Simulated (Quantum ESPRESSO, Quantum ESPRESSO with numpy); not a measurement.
## AgBr: Seebeck coefficient, 300 K against p-type doping, fitted and tested on a withheld row

The database entry behind the starting cell differs from later determinations by our own check (about 0.6 % short of the room-temperature cell), so it need not match the best structure at ambient conditions.

System: AgBr, 1 Ag and 1 Br in the cell, space group Fm-3m. Cell as run: a = 3.948, b = 3.948, c = 3.948 Å, angles 60.0, 60.0, 60.0°, 2 atoms. From the study “Carriers in AgBr”.

Method: DFT LDA, scalar-relativistic, plane waves, PseudoDojo norm-conserving pseudopotentials (Quantum ESPRESSO 7.5). Settings shared by all rows: cutoff 86 Ry. Semilocal functionals usually give gaps that are too small, and light masses that are too light along with them. Spin–orbit coupling is left out, which can shift and split bands of the heavier elements.

Mean of the diagonal.

Computed values, one withheld:

```tsv
p-type doping (cm⁻³)	Seebeck coefficient, 300 K (μV/K)
1.000e17	?
1.000e18	689.2
3.000e18	595.4
1.000e19	492.0
3.000e19	398.1
1.000e20	297.2
3.000e20	210.1
1.000e21	127.8
```

**Question.** What Seebeck coefficient, 300 K should the row at p-type doping = 1.000e17 cm⁻³ hold? Fit a suitable law to the other rows.

**Law.** For a non-degenerate semiconductor the Seebeck coefficient moves by (k/e) ln 10 = 198 μV/K for each decade of carriers, a straight line in log10 n. Only rows with |S| over 200 μV/K (a picked bound, near the onset of degeneracy) and past any maximum of |S| are used. In symbols, S = c0 + c1 log10 n, with Seebeck coefficient, 300 K in μV/K.

**Fit.** Least squares on 6 rows: the means are 19.2385 for log10 n and 447 for the value; the sums about the means are Sxx = 4.34129 and Sxy = -842.84. So c1 = Sxy/Sxx = -194.145 and c0 = 447 − c1 × 19.2385 = 4182.06.

```tsv
p-type doping (cm⁻³)	log10 n	computed	fit	computed − fit
1.000e18	18	689.2	687.45	1.75
3.000e18	18.477	595.4	594.84	0.56
1.000e19	19	492.0	493.31	-1.31
3.000e19	19.477	398.1	400.70	-2.60
1.000e20	20	297.2	299.16	-1.96
3.000e20	20.477	210.1	206.55	3.55
```

The slope is -194 μV/K a decade, 98 % of the non-degenerate 198.

**Prediction.** At p-type doping = 1.000e17 cm⁻³, log10 n = 17, so the law predicts 881.60 μV/K. The computed value is 809.5 μV/K, 72.10 below the prediction (8.2 % of it). The row lies beyond the fitted rows, so this is an extrapolation. The miss is 33 times the rms residual of the fit, 2.17.

So the prediction fails: the law follows the fitted rows but not this one.

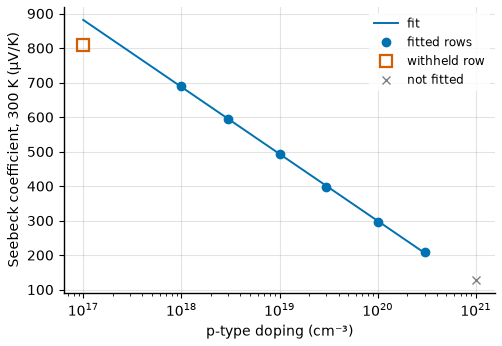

The rows, the fitted law and the withheld row.

Measured cost of this study's runs, whether or not they are used above (Quantum ESPRESSO's pw.x, LDA, AgBr, 2 atoms, cutoff 86 Ry), all on 4 MPI ranks of Arm Neoverse V1, shared host:

| run | k-mesh | dense mesh | runs | wall time |
| --- | --- | --- | --- | --- |
| SCF | 6×6×6 | – | 1 | 4.7 s |
| cell relaxation | 10×10×10 | – | 1 | 86 s |
| SCF | 10×10×10 | – | 1 | 15 s |
| states at fixed density | 20×20×20 | 20×20×20 | 1 | 46 s |
| bands at fixed density | – | – | 2 | 9.3 to 27 s each |

Each time is that of one step. Some steps read the files of earlier runs, which need not all be listed here.

[Launcher and loader lines and one remark on files are left out of these logs.]

[Logs are printed without paths, hosts, clocks, repeated set-up lines and the standing remarks that a program may print on its own settings, such as how far it seeks lower states.]

[Hosts, paths, dates, database ids (printed as entryN), source tags and the programs' standing remarks are cut or masked in the printed files.]
